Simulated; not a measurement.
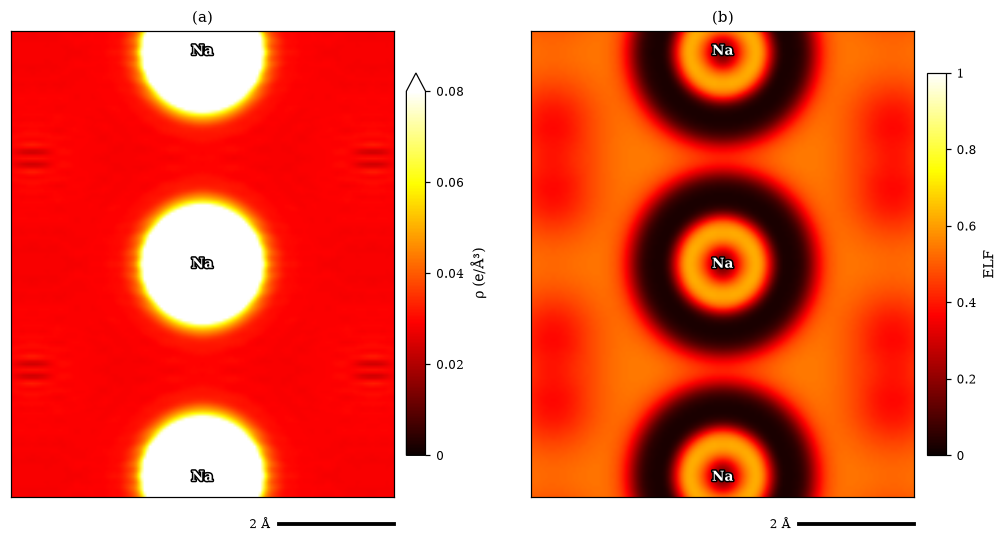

The picture shows: Na. (a) valence charge density (pseudo); (b) electron localisation function on the (100) plane of the conventional cell.

Space group R-3m; changed on purpose from its base cell (equal xy, yz and zx shear strains of +1 %, PAW files); computed without spin polarisation.

The calculation used DFT, PBEsol, PAW with the program's default frozen-core files, scalar-relativistic.

Core electrons are frozen (PAW), and the valence fields are smoothed inside the atomic spheres.

**Read the bonding off the picture.**

Atoms in the plane: Na. Na–Na (3.70 Å): ρ at the midpoint is about 0.03 e/Å³; the ELF is about 0.40 at the midpoint. Between the atoms the lowest density in this plane is 0.02 e/Å³. The features right at Na lie inside the PAW spheres, where the map follows smoothed inner orbitals and isn't to be read closely.

**Does the calculation make it a metal, or give it a gap?**

It is metallic or semimetallic at this level of theory: no gap opens.

Cost: the run behind this took 5.4 s (wall time) on one thread of Arm Neoverse V1, with a peak memory of 0.34 GiB. Launch command: `dft run input.yaml --threads 1 --pin off --max-ram 3072MiB --backend cpu --events-out ev --progress --plain --runs-dir out`. The host was shared with other jobs. The program was a development build.
